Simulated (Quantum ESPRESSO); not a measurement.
**CaS (Oldhamite): how dense a q mesh**

How many wavevectors do the phonons of CaS (Oldhamite) need?

Program: Quantum ESPRESSO 7.5. Level of theory: DFT LDA, scalar-relativistic, plane waves, PseudoDojo stringent norm-conserving pseudopotentials. Results are calculated unless marked as measured.

The database entry behind the starting cell differs from later determinations by our own check (0.1 to 0.3 % short, probably kX units), so it need not match the best structure at ambient conditions.

### Step 1. Starting point

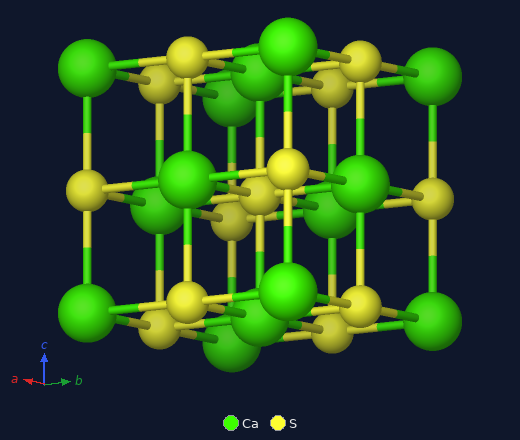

The starting structure, seen from a free direction (calcium green, sulfur yellow). This picture shows the conventional cell, with its axes. Some periodic images of atoms are drawn too.

### Step 2. A probe with smearing

A cheap run with smearing and empty bands tells whether the crystal has a gap, which decides between fixed occupations and smearing later on.

The input, probe.in:

```
&CONTROL
  calculation = 'scf'
  prefix      = 'x'
  outdir      = './tmp'
  pseudo_dir  = './pseudo'
  tprnfor     = .true.
  tstress     = .true.
  verbosity   = 'high'
/
&SYSTEM
  ibrav       = 0
  nat         = 2
  ntyp        = 2
  ecutwfc     = 72.0
  occupations = 'smearing'
  smearing    = 'gaussian'
  degauss     = 0.01
/
&ELECTRONS
  conv_thr         = 1.0d-07
  mixing_beta      = 0.7
  electron_maxstep = 100
/
ATOMIC_SPECIES
 Ca     40.0780  Ca.upf
 S      32.0600  S.upf
CELL_PARAMETERS angstrom
    -2.843000000    0.000000000    2.843000000
     0.000000000    2.843000000    2.843000000
    -2.843000000    2.843000000    0.000000000
ATOMIC_POSITIONS crystal
 Ca     0.000000000   0.000000000   0.000000000
 S      0.500000000   0.500000000   0.500000000
K_POINTS automatic
 6 6 6 0 0 0
```

The run is started by

```bash
> OMP_NUM_THREADS=1 mpirun -n 4 pw.x -nk 4 -in probe.in > probe.out
```

Output:

```text
[banners, grids, parts of the stress and lines that vanish by symmetry left out]
Program PWSCF v.7.5
     Message from routine setup:
     using ibrav=0 with symmetry is DISCOURAGED, use correct ibrav instead
[...]
kinetic-energy cutoff     =      72.0000  Ry
     charge density cutoff     =     288.0000  Ry
     scf convergence threshold =      1.0E-07
[...]
Exchange-correlation= SLA  PW   NOGX NOGC
                           (   1   4   0   0   0   0   0)
[...]
48 Sym. Ops., with inversion, found
[...]
(     0          1          0      )
                  (     0          0          1      )
[...]
(  0.0000000  1.0000000  0.0000000 )
                  ( -0.0000000 -0.0000000  1.0000000 )
[...]
(     1          0         -1      )
                  (     0          0         -1      )
[...]
( -0.0000000 -1.0000000 -0.0000000 )
[...]
(     0          1         -1      )
                  (     0          1          0      )
[...]
( -1.0000000  0.0000000  0.0000000 )
                  (  0.0000000  1.0000000 -0.0000000 )
[...]
number of k points=    16  Gaussian smearing, width (Ry)=  0.0100
[...]
End of self-consistent calculation
[...]
the Fermi energy is     7.0862 ev
!    total energy              =     -99.79719379 Ry
[...]
convergence has been achieved in   5 iterations
[...]
atom    1 type  1   force =    -0.00000000    0.00000000   -0.00000000
     atom    2 type  2   force =     0.00000000    0.00000000    0.00000000
[...]
Total force =     0.000000     Total SCF correction =     0.000000
[...]
total   stress  (Ry/bohr**3)                   (kbar)     P=      -38.68
[...]
XML data file, charge density, pseudopotentials, collected wavefunctions

   JOB DONE.
```

Wall time 3.1 s (4 MPI ranks of Arm Neoverse V2, shared host).

Read from the output:

```yaml
volume_per_atom: 22.98 Å³
pressure: -3.868 GPa
gap_on_the_k_mesh: 2.139 eV
```

A gap of 2.1 eV opens on this mesh, so the crystal is taken as an insulator; the start stands at -3.9 GPa.

### Step 3. Relaxing the cell and atoms

The relaxation runs at a cutoff a fifth above that of the response, since stress converges more slowly with the basis than frequencies do. Forces and stress are brought to rest with tight thresholds.

The input, relax.in:

```
&CONTROL
  calculation   = 'vc-relax'
  prefix        = 'x'
  outdir        = './tmp'
  pseudo_dir    = './pseudo'
  tprnfor       = .true.
  tstress       = .true.
  forc_conv_thr = 2.0d-05
  etot_conv_thr = 1.0d-07
  nstep         = 40
/
&SYSTEM
  ibrav       = 0
  nat         = 2
  ntyp        = 2
  ecutwfc     = 86
  occupations = 'fixed'
  nbnd        = 10
/
&ELECTRONS
  conv_thr         = 1.0d-11
  mixing_beta      = 0.7
  electron_maxstep = 100
/
&IONS
/
&CELL
  press_conv_thr = 0.2
/
ATOMIC_SPECIES
 Ca     40.0780  Ca.upf
 S      32.0600  S.upf
CELL_PARAMETERS angstrom
    -2.843000000    0.000000000    2.843000000
     0.000000000    2.843000000    2.843000000
    -2.843000000    2.843000000    0.000000000
ATOMIC_POSITIONS crystal
 Ca     0.000000000   0.000000000   0.000000000
 S      0.500000000   0.500000000   0.500000000
K_POINTS automatic
 8 8 8 0 0 0
```

The run is started by

```bash
> OMP_NUM_THREADS=1 mpirun -n 4 pw.x -nk 4 -in relax.in > relax.out
```

Output:

```text
[banners, grids, parts of the stress and lines that vanish by symmetry left out]
[banner, memory and clock lines left out]
Program PWSCF v.7.5

[...]
kinetic-energy cutoff     =      86.0000  Ry
     charge density cutoff     =     344.0000  Ry
     scf convergence threshold =      1.0E-11
[...]
energy convergence thresh.=      1.0E-07
     force convergence thresh. =      2.0E-05
     press convergence thresh. =      2.0E-01
     Exchange-correlation= SLA  PW   NOGX NOGC
                           (   1   4   0   0   0   0   0)
[...]
48 Sym. Ops., with inversion, found
[...]
number of k points=    29
[...]
c_bands:  1 eigenvalues not converged
[...]
End of self-consistent calculation
[...]
highest occupied, lowest unoccupied level (ev):     5.8594    8.0013
!    total energy              =     -99.79724928 Ry
[...]
convergence has been achieved in  11 iterations
[...]
atom    1 type  1   force =     0.00000000    0.00000000    0.00000000
     atom    2 type  2   force =     0.00000000    0.00000000    0.00000000
     Total force =     0.000000     Total SCF correction =     0.000000
[...]
total   stress  (Ry/bohr**3)                   (kbar)     P=      -38.93
[...]
number of bfgs steps    =   0
[...]
CELL_PARAMETERS (angstrom)
[...]
ATOMIC_POSITIONS (crystal)
Ca               0.0000000000        0.0000000000        0.0000000000
S                0.5000000000        0.5000000000        0.5000000000
[...]
New effective cutoffs (rho, wfc):  347.89   87.15
[...]
End of self-consistent calculation
[...]
highest occupied, lowest unoccupied level (ev):     6.0705    8.1648
!    total energy              =     -99.79865165 Ry
[...]
convergence has been achieved in   7 iterations
[...]
atom    1 type  1   force =     0.00000000    0.00000000    0.00000000
     atom    2 type  2   force =     0.00000000    0.00000000    0.00000000
     Total force =     0.000000     Total SCF correction =     0.000000
[...]
total   stress  (Ry/bohr**3)                   (kbar)     P=      -28.35
[...]
number of bfgs steps    =   1
[...]
CELL_PARAMETERS (angstrom)
[...]
ATOMIC_POSITIONS (crystal)
Ca               0.0000000000        0.0000000000        0.0000000000
S                0.5000000000        0.5000000000        0.5000000000
[...]
New effective cutoffs (rho, wfc):  354.95   88.91
[...]
End of self-consistent calculation
[...]
highest occupied, lowest unoccupied level (ev):     6.3990    8.4159
!    total energy              =     -99.79985679 Ry
[...]
convergence has been achieved in  10 iterations
[...]
atom    1 type  1   force =     0.00000000    0.00000000   -0.00000000
     atom    2 type  2   force =    -0.00000000   -0.00000000    0.00000000
     Total force =     0.000000     Total SCF correction =     0.000000
[...]
total   stress  (Ry/bohr**3)                   (kbar)     P=      -10.48
[...]
number of bfgs steps    =   2
[...]
CELL_PARAMETERS (angstrom)
[...]
ATOMIC_POSITIONS (crystal)
[...]
New effective cutoffs (rho, wfc):  359.06   89.94
[...]
End of self-consistent calculation
[...]
highest occupied, lowest unoccupied level (ev):     6.5921    8.5618
!    total energy              =     -99.80002514 Ry
[...]
convergence has been achieved in  11 iterations
[...]
atom    1 type  1   force =    -0.00000000   -0.00000000    0.00000000
     atom    2 type  2   force =     0.00000000    0.00000000    0.00000000
     Total force =     0.000000     Total SCF correction =     0.000000
[...]
total   stress  (Ry/bohr**3)                   (kbar)     P=        0.83
[...]
number of bfgs steps    =   3
[...]
CELL_PARAMETERS (angstrom)
[...]
ATOMIC_POSITIONS (crystal)
[...]
New effective cutoffs (rho, wfc):  358.76   89.87
[...]
End of self-consistent calculation
[...]
highest occupied, lowest unoccupied level (ev):     6.5779    8.5511
!    total energy              =     -99.80002615 Ry
[...]
convergence has been achieved in   8 iterations
[...]
atom    1 type  1   force =    -0.00000000   -0.00000000    0.00000000
     atom    2 type  2   force =     0.00000000    0.00000000    0.00000000
     Total force =     0.000000     Total SCF correction =     0.000000
[...]
total   stress  (Ry/bohr**3)                   (kbar)     P=       -0.02
[...]
number of bfgs steps    =   4
[...]
small trust_radius: resetting bfgs history
[...]
CELL_PARAMETERS (angstrom)
[...]
ATOMIC_POSITIONS (crystal)
[...]
New effective cutoffs (rho, wfc):  358.76   89.87
[...]
End of self-consistent calculation
[...]
highest occupied, lowest unoccupied level (ev):     6.5780    8.5512
!    total energy              =     -99.80002615 Ry
[...]
convergence has been achieved in   3 iterations
[...]
atom    1 type  1   force =    -0.00000000    0.00000000    0.00000000
     atom    2 type  2   force =     0.00000000    0.00000000   -0.00000000
     Total force =     0.000000     Total SCF correction =     0.000000
[...]
total   stress  (Ry/bohr**3)                   (kbar)     P=       -0.01
[...]
bfgs converged in   6 scf cycles and   5 bfgs steps
[...]
End of BFGS Geometry Optimization
     Final enthalpy           =     -99.8000261489 Ry
     File ./tmp/x.bfgs deleted, as requested
[...]
CELL_PARAMETERS (angstrom)
[...]
ATOMIC_POSITIONS (crystal)
Ca               0.0000000000       -0.0000000000       -0.0000000000
S                0.5000000000        0.5000000000        0.5000000000
[...]
Final scf calculation at the relaxed structure.
[...]
kinetic-energy cutoff     =      86.0000  Ry
     charge density cutoff     =     344.0000  Ry
     scf convergence threshold =      1.0E-13
[...]
press convergence thresh. =      2.0E-01
     Exchange-correlation= SLA  PW   NOGX NOGC
                           (   1   4   0   0   0   0   0)
[...]
48 Sym. Ops., with inversion, found
[...]
number of k points=    29
[...]
c_bands:  2 eigenvalues not converged
     c_bands:  2 eigenvalues not converged
     c_bands:  2 eigenvalues not converged
     c_bands:  1 eigenvalues not converged
     c_bands:  1 eigenvalues not converged
     c_bands:  2 eigenvalues not converged
     c_bands:  2 eigenvalues not converged
[...]
End of self-consistent calculation
[...]
highest occupied, lowest unoccupied level (ev):     6.5780    8.5512
!    total energy              =     -99.80002373 Ry
[...]
convergence has been achieved in  13 iterations
[...]
atom    1 type  1   force =     0.00000000    0.00000000    0.00000000
     atom    2 type  2   force =     0.00000000    0.00000000    0.00000000
     Total force =     0.000000     Total SCF correction =     0.000000
[...]
total   stress  (Ry/bohr**3)                   (kbar)     P=       -0.02
[...]
XML data file, charge density, pseudopotentials, collected wavefunctions
```

The job ended after 38 s (4 MPI ranks; 2.5 min of CPU time).

Step by step:

```csv
step,energy less that of the first step (eV),largest force (eV/Å),pressure (GPa),volume (Å³)
1,0.0000,0.0000,-3.89,45.96
2,-0.0191,0.0000,-2.83,45.05
3,-0.0355,0.0000,-1.05,43.71
4,-0.0378,0.0000,0.08,42.97
5,-0.0378,0.0000,0.00,43.02
6,-0.0378,0.0000,0.00,43.02
7,-0.0377,0.0000,0.00,43.02
```

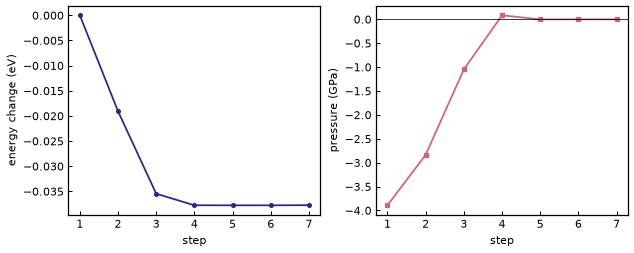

Energy and pressure along the relaxation.

```csv
"conventional cell, symmetrised",before,after,change
a (Å),5.686,5.562,-2.2 %
b (Å),5.686,5.562,-2.2 %
c (Å),5.686,5.562,-2.2 %
volume (Å³/atom),22.98,21.51,-6.4 %
```

Final coordinates:

```
CELL_PARAMETERS angstrom
-2.78110 0.00000 2.78110
0.00000 2.78110 2.78110
-2.78110 2.78110 0.00000
ATOMIC_POSITIONS crystal
Ca 0.00000 0.00000 0.00000
S 0.50000 0.50000 0.50000
```

The last row of the table of steps is pw.x's closing run on a basis chosen anew for the final cell, so its energy can jump.

This step gave:

```
volume per atom   : 21.51 Å³
pressure          : -0.002 GPa
gap on the k-mesh : 1.973 eV
```

The volume changes by -6.4 % from the cell with which this run began.

### Step 4. Ground state

The response is built on this ground state, so it is converged far tighter than an energy would need. With a gap, occupations are fixed, which also allows the response to an electric field.

The input, scf.in:

```
&CONTROL
  calculation = 'scf'
  prefix      = 'x'
  outdir      = './tmp'
  pseudo_dir  = './pseudo'
  tprnfor     = .true.
  tstress     = .true.
/
&SYSTEM
  ibrav       = 0
  nat         = 2
  ntyp        = 2
  ecutwfc     = 72.0
  occupations = 'fixed'
  nbnd        = 10
/
&ELECTRONS
  conv_thr         = 1.0d-12
  mixing_beta      = 0.7
  electron_maxstep = 100
/
ATOMIC_SPECIES
 Ca     40.0780  Ca.upf
 S      32.0600  S.upf
CELL_PARAMETERS angstrom
    -2.781100290    0.000000000    2.781100290
     0.000000000    2.781100290    2.781100290
    -2.781100290    2.781100290    0.000000000
ATOMIC_POSITIONS crystal
 Ca     0.000000000   0.000000000   0.000000000
 S      0.500000000   0.500000000   0.500000000
K_POINTS automatic
 8 8 8 0 0 0
```

The run is started by

```bash
> OMP_NUM_THREADS=1 mpirun -n 4 pw.x -nk 4 -in scf.in > scf.out
```

Output:

```text
[banners, grids, parts of the stress and lines that vanish by symmetry left out]
[banner, memory and clock lines left out]
Program PWSCF v.7.5

[...]
kinetic-energy cutoff     =      72.0000  Ry
     charge density cutoff     =     288.0000  Ry
     scf convergence threshold =      1.0E-12
[...]
Exchange-correlation= SLA  PW   NOGX NOGC
                           (   1   4   0   0   0   0   0)
[...]
48 Sym. Ops., with inversion, found
[...]
number of k points=    29
[...]
c_bands:  1 eigenvalues not converged
[...]
End of self-consistent calculation
[...]
highest occupied, lowest unoccupied level (ev):     6.5780    8.5512
!    total energy              =     -99.80001574 Ry
[...]
convergence has been achieved in  13 iterations
[...]
atom    1 type  1   force =     0.00000000    0.00000000   -0.00000000
     atom    2 type  2   force =     0.00000000    0.00000000   -0.00000000
     Total force =     0.000000     Total SCF correction =     0.000000
[...]
total   stress  (Ry/bohr**3)                   (kbar)     P=       -0.03
[...]
XML data file, charge density, pseudopotentials, collected wavefunctions
```

Wall time 7.9 s (4 MPI ranks).

This step gave:

```yaml
pressure: -0.003000 GPa
```

The cell stands at -0.0030 GPa, close enough for phonons.

[end of part 1 of 3]

[Host names and launcher messages were left out of these logs when they were recorded.]

[Logs are printed without paths, hosts, clocks, repeated set-up lines and the standing remarks that a program may print on its own settings, such as how far it seeks lower states.]

[Hosts, paths, dates, database ids (printed as entryN), source tags and the programs' standing remarks are cut or masked in the printed files.]
